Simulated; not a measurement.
System: H2PdO2 (model structure).

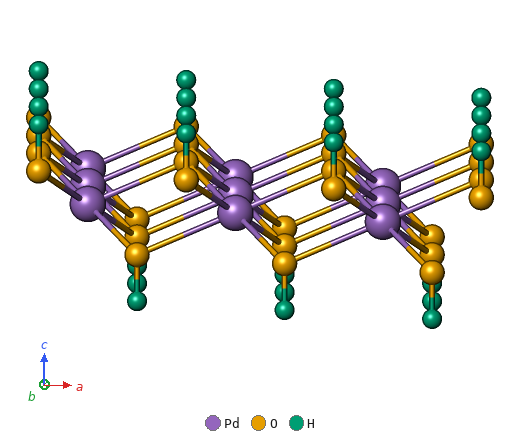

The structure (palladium purple, oxygen orange, hydrogen teal). 3×3×1 cells are drawn. Some periodic images of atoms are drawn too.

The cell holds 5 atoms: 1 Pd, 2 O and 2 H. Cell: a = 3.562 Å, b = 3.562 Å, c = 18.710 Å, α = 90.0°, β = 90.0°, γ = 120.0°. All Ni replaced by Pd in a single layer of NiH2O2. Vacuum lies along c.

```xyz
5
Lattice="3.5623 0.0000 0.0000 -1.7811 3.0850 0.0000 0.0000 0.0000 18.7100" Properties=species:S:1:pos:R:3
Pd    0.0000    2.0567    9.3550
O     0.0000    0.0000   10.2359
O     1.7811    1.0283    8.4741
H     0.0000    0.0000   11.2125
H     1.7811    1.0283    7.4975
```

Method: DFT, PBE, plane-wave PAW, default files, scalar-relativistic, ground state. Settings: cutoff 420 eV, 9×9×1 k-mesh, Fermi-Dirac occupations, smearing width 0.05 eV, k spacing 0.25 Å⁻¹, paw, geometry relaxed.

**Question.** What does the calculation give for the electronic bands?

An even count of 32 valence electrons could fill 16 bands, but bands overlap in energy here, so the system is a metal. Of the bands kept, 2 cross the Fermi level on this path.

Electronic bands along the path, in eV, zero at the Fermi level; # counts the bands kept:

```csv
point,#7,#8,#9,#10,#11,#12,#13,#14
Γ,-2.17,-2.17,-1.73,0.75,0.75,0.86,1.45,2.55
M,-2.10,-1.91,-1.89,-0.83,0.47,4.29,4.67,5.24
K,-2.15,-1.81,-1.81,-0.35,-0.35,5.39,5.39,6.15
Γ,-2.17,-2.17,-1.73,0.75,0.75,0.86,1.45,2.55
```

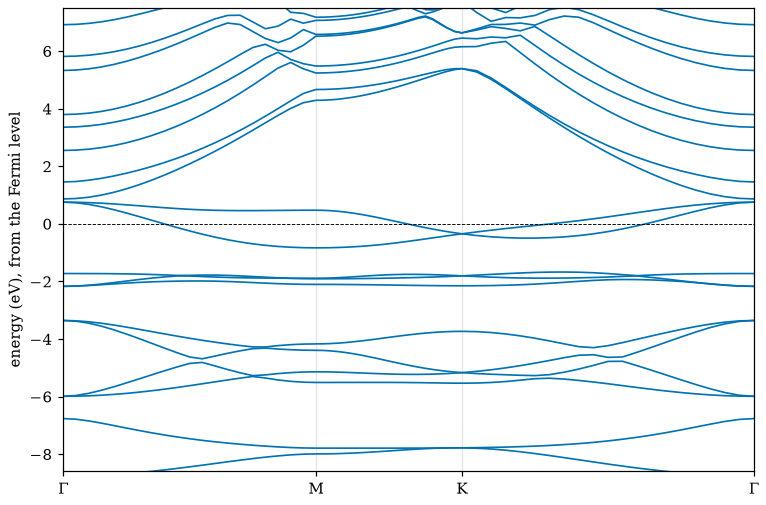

Electronic bands along the path.

Measured cost: 1.7 s on 4 threads of Intel Xeon Platinum 8488C (Sapphire Rapids), shared host (SCF and bands, PBE, H2PdO2, 5 atoms, k-mesh 9×9×1, cutoff 420 eV).

[Logs are printed without paths, hosts, clocks, repeated set-up lines and the standing remarks that a program may print on its own settings, such as how far it seeks lower states.]

[Hosts, paths, dates, database ids (printed as entryN), source tags and the programs' standing remarks are cut or masked in the printed files.]
